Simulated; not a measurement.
# Single-point calculation, with input and output: Zr2O

Zr2O (P1, 6 atoms in the cell), computed with DFT PBEsol, scalar-relativistic, plane waves, PAW, no spin polarisation.

The structure derives from a Materials Project entry. It belongs to a series of runs on one base structure; here: all Zr atoms moved 0.5 A in one direction. Figures and captions count atoms from 1; the log counts them from 0 in places.

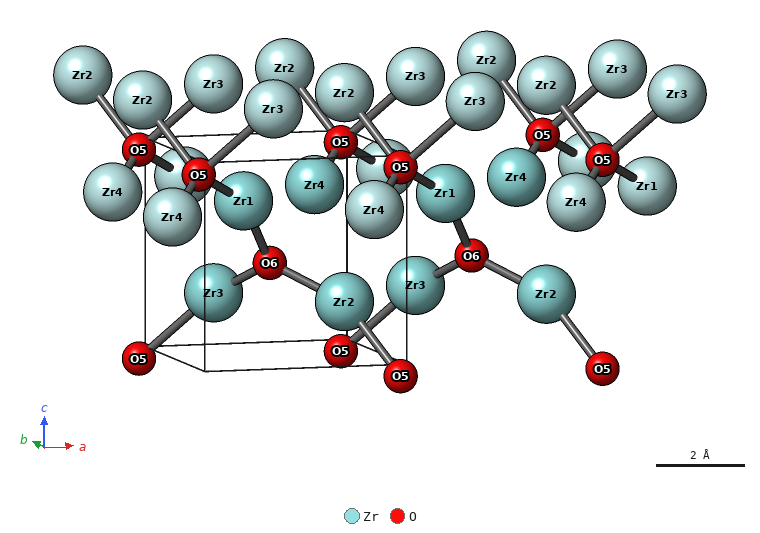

Fig. 1: The structure (ball-and-stick view of the cell of the calculation, repeated 2 × 1 × 1, seen slightly off an axis; neighbours outside the cell are drawn fainter; atoms are numbered from 1 in the order of the input). An atom can appear more than once, as a periodic image. Near neighbours in the periodic cell (some may lie outside the picture): Zr has 2 O at 1.85 to 2.39 Å; Zr has 1 O at 1.61 Å; O has 4 Zr at 1.61 to 2.39 Å; O has 3 Zr at 1.85 to 2.10 Å.

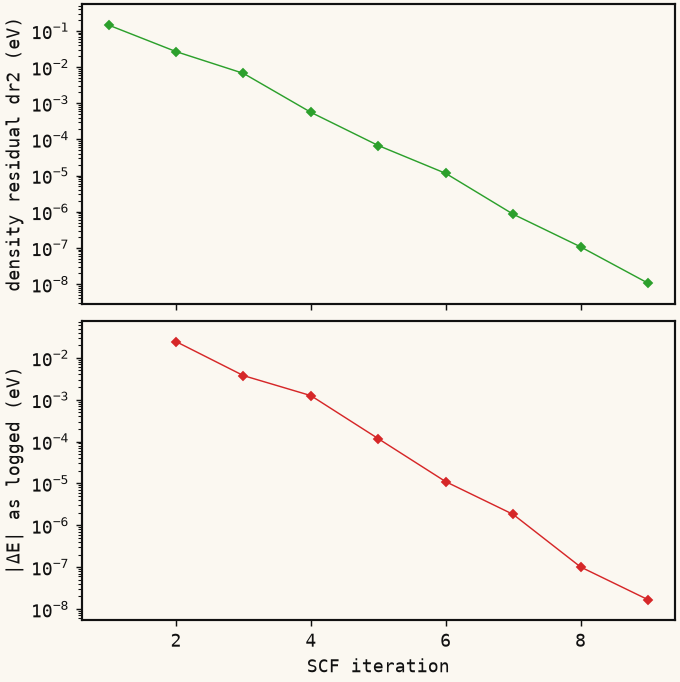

Fig. 2: Convergence of the self-consistent field: density residual dr2 and size of the energy change against the SCF iteration. The residual falls at every step.

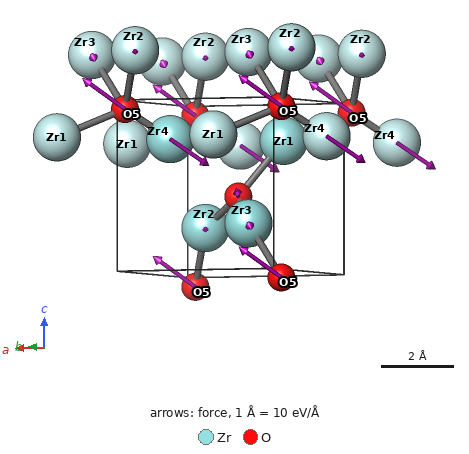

Fig. 3: Forces on the atoms as pink arrows (ball-and-stick view of the cell of the calculation, seen at an oblique angle; neighbours outside the cell are drawn fainter; atoms are numbered from 1 in the order of the input); the smallest are left out. The largest act on O5 (15.55 eV/Å); Zr4 (14.04 eV/Å). The geometry is not a stationary point of this energy.

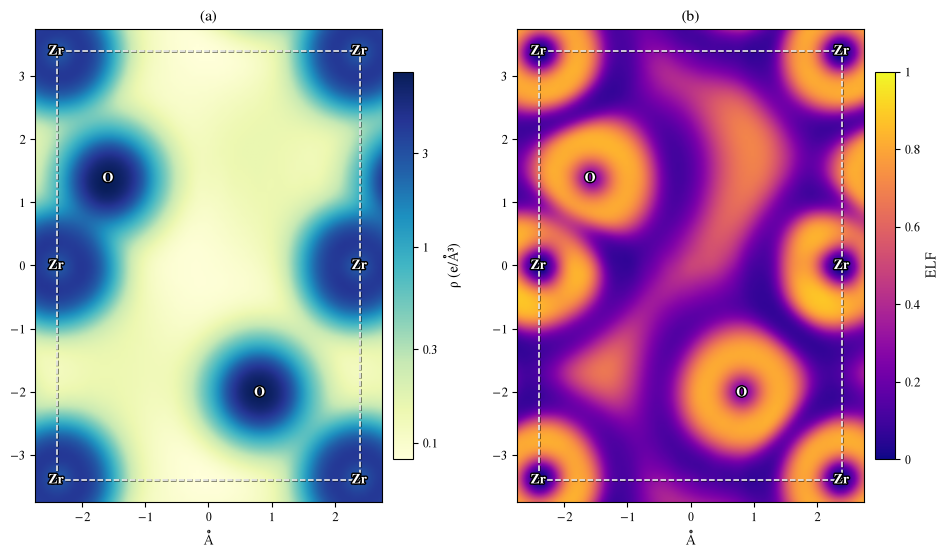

Fig. 4: (a) valence charge density (pseudo); (b) electron localisation function on the (11̄0) plane of the conventional cell. Zr–O (1.61 Å): ρ at the midpoint is about 2.2 e/Å³; the ELF peaks at about 0.75 in the valence shell of O, 0.5 Å from its nucleus, and drops to about 0.45 between the two atoms. Away from the nuclei the density in this plane falls to 0.08 e/Å³ at its lowest. The strong features right at Zr lie inside the PAW spheres (semicore, d or f shells) and say nothing about bonding. Core electrons are frozen (PAW), so the fields are smoothed inside the atomic spheres.

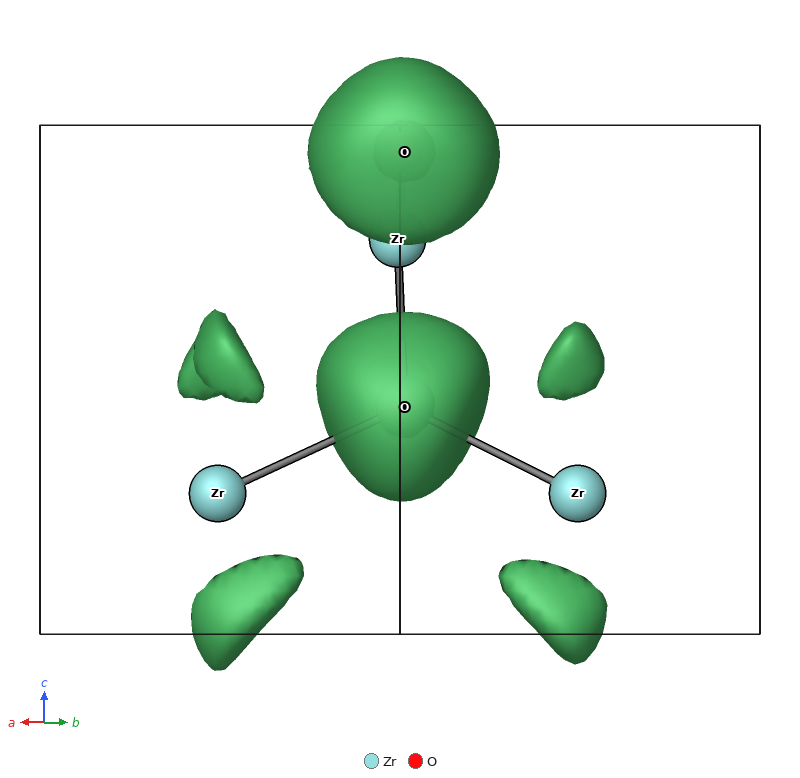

Fig. 5: Isosurface of the electron localisation function at 0.6 (green), seen along [110]. Core shells and regions of very low density are left out. Sticks mark near contacts. The outline is the cell set on symmetry axes. Profiles from the grid: Zr–O (1.61 Å): the ELF peaks at about 0.75 in the valence shell of O, 0.5 Å from its nucleus, and drops to about 0.45 between the two atoms. Zr–O (1.85 Å): the ELF peaks at about 0.80 in the valence shell of O, 0.5 Å from its nucleus, and drops to about 0.35 between the two atoms.

These pictures come from the run below.

Input
```yaml
crystal:
  lattice:
    - [4.8002881842, 0.0, 0.0]
    - [0.0, 4.8002881842, 0.0]
    - [0.0, 0.0, 4.8002881842]
  atoms:
    - { symbol: Zr, position: [0.2688637151, 0.2621885997, 0.7764780333] }
    - { symbol: Zr, position: [0.7688637151, 0.2621885997, 0.2764780333] }
    - { symbol: Zr, position: [0.2688637151, 0.7621885997, 0.2764780333] }
    - { symbol: Zr, position: [0.7688637151, 0.7621885997, 0.7764780333] }
    - { symbol: O, position: [-0.0377274303, -0.0243771994, -0.0529560666] }
    - { symbol: O, position: [0.4622725697, 0.4756228006, 0.4470439334] }
basis:
  ecutwfc: 420
kpoints:
  mp_grid: { grid: [8, 8, 8] }
hamiltonian:
  xc: pbesol
scf:
  occupations: { method: gaussian, width: 0.15 }
output:
  forces: true
  stress: true
  eigenvalues: true
  write_density: true
  write_potential: true
  elf: true
  volumetric_format: npy
```

Command:
```bash
dft run input.yaml --threads 2 --pin off --max-ram 5120MiB --backend cpu --events-out ev --progress --plain --runs-dir out
```

What the program printed
```
Engine: dft, aarch64-unknown-linux-gnu
Pseudopotentials: kind: paw
Pseudopotential: Zr, paw, valence charge 12, recommended cutoff 420 eV (normal), Zr.paw
Pseudopotential: O, paw, valence charge 6, recommended cutoff 420 eV (normal), O.paw
Functional definition: PBEsol
  exchange = pbesol_x
  correlation = pbesol_c
Crystal: 6 atoms, lattice volume = 110.612 Å³
Basis set: ecut = 420 eV, 2109 PW (Γ), exchange–correlation on 72×72×72 points (8 copies of the dense FFT grid, shifted against one another)
Bands: 36, of which v1, the nominal top of the filled ones, is band 30 counted from 1 (29 counted from 0)
Symmetry: 1 space group operations
Space group: P1 (ITA 1), of the structure as read, at distance tolerance 4.8e-5 Å
k-points: 260 of 512 (time reversal used)
Non-local potential: Zr, projectors of the file, l = 0: 3, l = 1: 2, l = 2: 2, l = 3: 2
Non-local potential: O, projectors of the file, l = 0: 2, l = 1: 2, l = 2: 1
PAW form: soft (Blöchl's): semilocal exchange-correlation on the pseudo side does not see the compensation charge
PAW frozen core: Zr, regenerated for the run's functional, and the local potential with it (the file was generated under x = pbe(κ = 0.804, μ = 0.2195149727645171), c = pbe(β = 0.06672455060314922))
PAW frozen core: O, regenerated for the run's functional, and the local potential with it (the file was generated under x = pbe(κ = 0.804, μ = 0.2195149727645171), c = pbe(β = 0.06672455060314922))
PAW one-centre angular grid: Zr, 590 points (default); XC on 64 Gauss nodes
PAW one-centre angular grid: O, 110 points (default); XC on 64 Gauss nodes
Initial density: superposition of atomic densities (neutral atoms: chi_scale 0, normalization atom), corrected by the library's trained network
Initial wavefunctions: pseudopotential atomic-orbital guess
Functional: x = pbesol(κ = 0.804, μ = 0.12345679012345678), c = pbesol(β = 0.046)
SCF iter   1: F=—  HF=-17637.940923 eV  |F-HF|=—  |Δ(HF+E_count)|=         —  Δρ=1.21e-2  dr2=1.45e-1  ethr=1.77e-3  ⟨swp⟩=4.1  Hψ=36443  notcnv=0
preconditioner: auto → Kerker (q_TF=auto, 2.464 Å⁻¹)  [metal: Δε(μ)=0.002 eV  Ē_g=5.269 eV  σ=0.150 eV  W_gap=0.01  n_scr=26 (ndim 8)  ℏωp=17.3 eV  f_vac=0.000  D(μ)=5.78/eV (n_scr^D=56)]
SCF iter   2: F=—  HF=-17637.916545 eV  |F-HF|=—  |Δ(HF+E_count)|=   2.44e-2  Δρ=4.95e-3  dr2=2.68e-2  ethr=2.41e-4  ⟨swp⟩=2.0  Hψ=13290  notcnv=0
SCF iter   3: F=—  HF=-17637.912782 eV  |F-HF|=—  |Δ(HF+E_count)|=   3.76e-3  Δρ=2.32e-3  dr2=6.70e-3  ethr=4.47e-5  ⟨swp⟩=2.4  Hψ=12731  notcnv=0
SCF iter   4: F=—  HF=-17637.911536 eV  |F-HF|=—  |Δ(HF+E_count)|=   1.25e-3  Δρ=5.95e-4  dr2=5.61e-4  ethr=1.12e-5  ⟨swp⟩=2.0  Hψ=12408  notcnv=0
SCF iter   5: F=—  HF=-17637.911419 eV  |F-HF|=—  |Δ(HF+E_count)|=   1.17e-4  Δρ=2.24e-4  dr2=6.77e-5  ethr=9.34e-7  ⟨swp⟩=2.0  Hψ=12329  notcnv=0
SCF iter   6: F=—  HF=-17637.911408 eV  |F-HF|=—  |Δ(HF+E_count)|=   1.10e-5  Δρ=9.70e-5  dr2=1.15e-5  ethr=1.13e-7  ⟨swp⟩=2.0  Hψ=13014  notcnv=0
SCF iter   7: F=—  HF=-17637.911406 eV  |F-HF|=—  |Δ(HF+E_count)|=   1.82e-6  Δρ=2.70e-5  dr2=8.55e-7  ethr=1.92e-8  ⟨swp⟩=2.0  Hψ=13021  notcnv=0
SCF iter   8: F=—  HF=-17637.911406 eV  |F-HF|=—  |Δ(HF+E_count)|=   1.01e-7  Δρ=8.68e-6  dr2=1.07e-7  ethr=1.42e-9  ⟨swp⟩=2.0  Hψ=14982  notcnv=0
SCF iter   9: F=-17637.911406 eV  HF=-17637.911406 eV  |F-HF|=5.67e-9  |Δ(HF+E_count)|=   1.67e-8  Δρ=2.63e-6  dr2=1.06e-8  ethr=1.67e-10  ⟨swp⟩=8.2  Hψ=54959  notcnv=0
SCF 1 converged in 9 iterations: F = -17637.911406 eV  dr2 = 1.06e-8
  greatest PAW one-centre occupation: 0.997 electrons in one spin orbital (limit 2), on the Zr atom at site 3 (counted from 0), in its partial waves of l = 0
SCF converged after 9 iterations
Free energy (F): -17637.911406 eV
Harris-Foulkes:  -17637.911406 eV  (|F-HF|=5.67e-9)
Internal energy: -17637.843551 eV  (E = F + TS)
E sigma→0 (E₀):  -17637.877479 eV
Entropy (-TS):   -0.067855 eV (-11.309 meV/atom)
Fermi energy:    12.921860 eV
--- Per-component energies (eV) ---
  E_band       = -445.836545
  E_kinetic    = 1697.217533
  E_local      = -3591.163664  (includes V_loc(G=0)·N_el)
  E_nonlocal   = 422.574479
  E_hartree    = 1187.620621
  E_xc         = -789.411401
  E_vxc        = -950.846129  (∫ρ·V_xc dr)
  E_paw        = -11906.386972  (= ΣΔE_a)
  E_vpaw       = -398.864600  (= ΣTr[D̂ρ^β])
  E_aug_tail   = 0.005152  (compensation charges beyond the density's cutoff)
  E_ewald      = -4659.032757
  E_core_change = 0.733458  (= ΣΔE_core)
  E_smearing   = -0.067855  (= −TS)
  E_closure    = -0.000000  (closes the sum)
  Σ components = -17637.911406   (vs F -17637.911406, Δ=0.00e0)
--- Forces (eV/Å), atoms counted from 1 ---
  atom   1  Zr    -0.53636657    -0.35957086    -0.64561545
  atom   2  Zr     0.29990594    -0.87842366    -1.17610873
  atom   3  Zr    -1.85191078     1.81877589    -1.89562016
  atom   4  Zr    -8.11053872    -8.78028535    -7.35849737
  atom   5  O      8.89576038     9.53141404     8.48349181
  atom   6  O      1.30318131    -1.33187013     2.59237601
  max |Σ_I F_I| component: 3.99e-5 eV/Å
--- Stress (GPa, compression-positive) ---
       12.258046       7.512313       8.910317
        7.512313      16.877878       7.496368
        8.910317       7.496368       7.536093
  P = ⅓ Tr σ = 12.2240 GPa (122.240 kbar)
--- Band table (eV; the first three rows and the last of 260) ---
  k-point 0: bands = ["-36.1633", "-36.0846", "-36.0277", "-35.8893", "-16.5304", "-15.2703", "-14.4974", "-14.4100", "-14.3176", "-14.3070", "-14.0425", "-13.9770", "-13.9526", "-13.8966", "-13.6710", "-13.6563", "-7.0800", "-5.3358", "4.9899", "5.0384", "5.6157", "6.5736", "6.8309", "7.0926", "8.3575", "11.0584", "11.1973", "11.8074", "11.8707", "12.2630", "14.6822", "14.7272", "15.0470", "15.3511", "15.6418", "15.8769"]
  k-point 1: bands = ["-36.1599", "-36.0869", "-36.0280", "-35.8902", "-16.5181", "-15.2762", "-14.4949", "-14.4207", "-14.3043", "-14.2964", "-14.0494", "-13.9840", "-13.9541", "-13.9038", "-13.6771", "-13.6677", "-7.0156", "-5.3901", "5.0203", "5.0908", "5.6654", "6.4894", "6.7962", "7.1053", "8.5059", "11.1369", "11.2186", "11.8400", "11.9545", "12.3349", "14.4020", "14.4129", "14.9395", "15.3112", "15.6061", "15.6904"]
  k-point 2: bands = ["-36.1505", "-36.0935", "-36.0287", "-35.8923", "-16.4872", "-15.2921", "-14.4905", "-14.4462", "-14.2700", "-14.2603", "-14.0726", "-14.0064", "-13.9596", "-13.9189", "-13.6989", "-13.6872", "-6.8394", "-5.5421", "5.1191", "5.2298", "5.7683", "6.3150", "6.6931", "7.1155", "8.9204", "11.1946", "11.3710", "11.9491", "12.1927", "12.5259", "13.7573", "13.7962", "14.6206", "15.1433", "15.3696", "15.5808"]
  k-point 259: bands = ["-36.1237", "-36.1013", "-36.0403", "-35.8984", "-16.5519", "-15.3300", "-14.5559", "-14.5120", "-14.2955", "-14.2002", "-14.1130", "-13.9340", "-13.8964", "-13.8914", "-13.6544", "-13.6516", "-7.0428", "-5.3212", "5.1390", "5.2770", "5.8768", "6.5504", "6.7930", "7.1732", "10.3168", "10.4447", "10.6864", "13.1287", "13.1691", "13.5029", "13.5110", "13.5356", "13.6839", "14.2056", "15.1380", "15.4685"]
```

Summary

| quantity | value |
| --- | --- |
| outcome | converged |
| space group (tolerance 0.01 Å) | P1 (1) |
| electrons treated | 60 |
| free energy | −17637.9114 eV |
| Fermi energy | 12.922 eV |
| gap on the k-point mesh | none (metallic) |
| pressure | 12.22 GPa |
| largest force (length of the vector) | 15.555 eV/Å |
| hardware | 2 threads of Arm Neoverse V2, 24 GiB of memory available, shared host |
| wall time | 62 s (CPU time 2.1 min) |
| peak memory | 0.9 GiB |
